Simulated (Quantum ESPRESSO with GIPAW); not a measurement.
# ⁸⁹Y powder pattern of YC₃H₃O₆ at rest

YC₃H₃O₆ in the trigonal space group R3m. Shieldings were computed by the GIPAW method with PBEsol in Quantum ESPRESSO, after the atoms had been relaxed in the given cell. The plot shows what the Y site would give in a powder that doesn't spin, from the shielding tensor alone; couplings to other nuclei are left out, and 0.47 ppm of broadening is added. No reference line is used, so all values count from the isotropic shift.

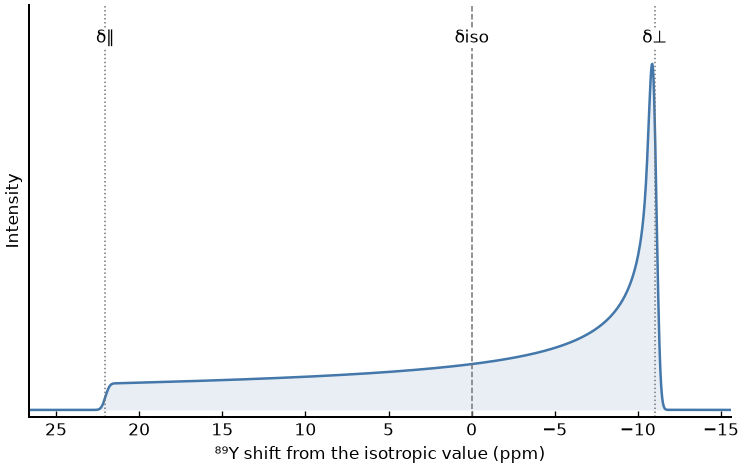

Each Y atom has nine O at 2.39 to 2.56 Å. Two of the three principal shifts coincide, so the pattern has one high edge at δ⊥ = −11.0 ppm, where the field lies across the unique axis, and runs out at δ∥ = 22.0 ppm, where it lies along it. Far more crystallites have the axis across the field than along it, which is why the edge at δ⊥ is the high one. The span is 33.0 ppm. Fast spinning at the magic angle would gather all this into one line at zero, the mean of the three. Whether YC₃H₃O₆ takes this structure at room conditions isn't tested here.

Wall times in the study that this comes from, which may hold more runs than are used here (PBEsol, YH3C3O6, 13 atoms, k-mesh 5×5×5, cutoff 55 Ry), all on 4 MPI ranks of Arm Neoverse V1, shared host:

| program | run | wall time |
| --- | --- | --- |
| Quantum ESPRESSO's pw.x | SCF | 3.4 min |
| Quantum ESPRESSO's gipaw.x | NMR shieldings | 19 min |

Each time is that of one step. Some steps read the files of earlier runs, which need not all be listed here.

[This study's Quantum ESPRESSO runs used a patched development version (8.0dev).]
